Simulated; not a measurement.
# Atoms in TeO₂

TeO₂ (space group P4₁2₁2, No. 92); a = 4.996 Å and c = 7.656 Å. The picture shows the structure after relaxing cell and atoms with PBE.

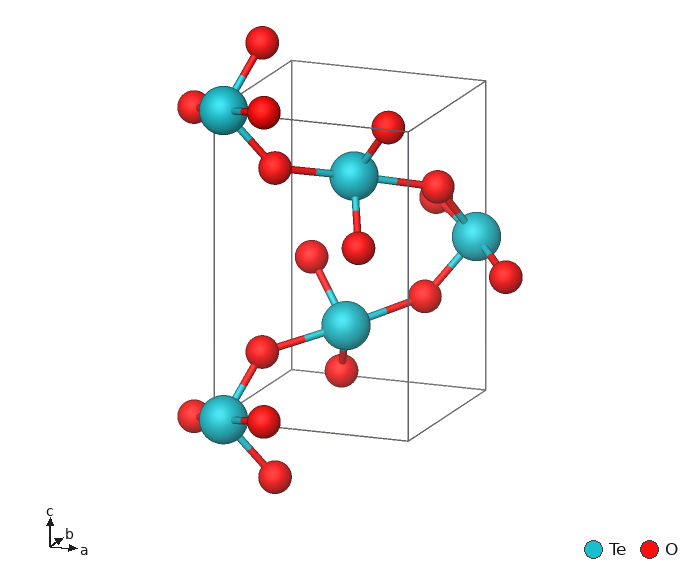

Thin lines mark the conventional cell. Atoms beyond the cell are drawn where they complete the neighbours of those inside.

Around each Te lie four O, two at 1.91 Å and two at 2.17 Å. Each O is bound to two Te. Taken together, the bonds run through the whole crystal in three dimensions.

The conventional cell holds 4 formula units in 191.1 Å³, which makes a density of 5.55 g/cm³.

Cost of the run (cell relaxation, PBE, TeO2, 12 atoms, k-mesh 4×4×4, cutoff 420 eV): 81 s of wall time on 4 threads of Arm Neoverse V1, shared host.
